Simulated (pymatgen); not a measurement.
# Simulated neutron powder pattern of Bi₂Pd₃S₂

Bi₂Pd₃S₂ is cubic, space group I2₁3 (No. 199). This is a computed pattern, not a measured one: kinematic neutron intensities for neutrons of 2.41 Å from 5° to 90°, with B factors of 1.0 to 1.9 Å², nuclear scattering alone. Lines under 0.5 % of the strongest are left out.

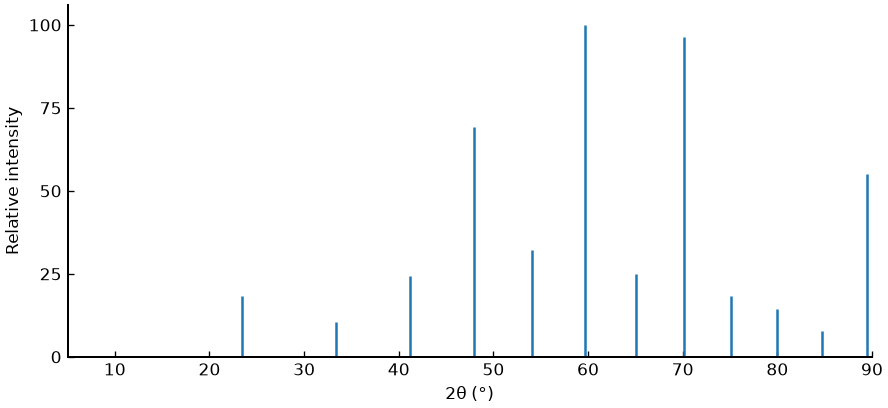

**Which spacing of lattice planes gives the strongest line?** d = λ / (2 sin θ) = 2.4100 / (2 × sin 29.840°) = 2.422 Å; the planes are (222).

**Where would the line at 70.14° stand with neutrons of 1.54 Å?** The spacing stays at 2.097 Å, so sin θ = 1.54 / (2 × 2.097) = 0.3672 and 2θ = 43.1°.

**The line at 70.14° is (400). How long is the edge of the cubic cell?** a = d√16 = 2.097 × 4.000 = 8.39 Å.

Measured cost: 1.4 s on 1 thread of Arm Neoverse V1, shared host (pymatgen, neutron powder pattern, Bi2Pd3S2).
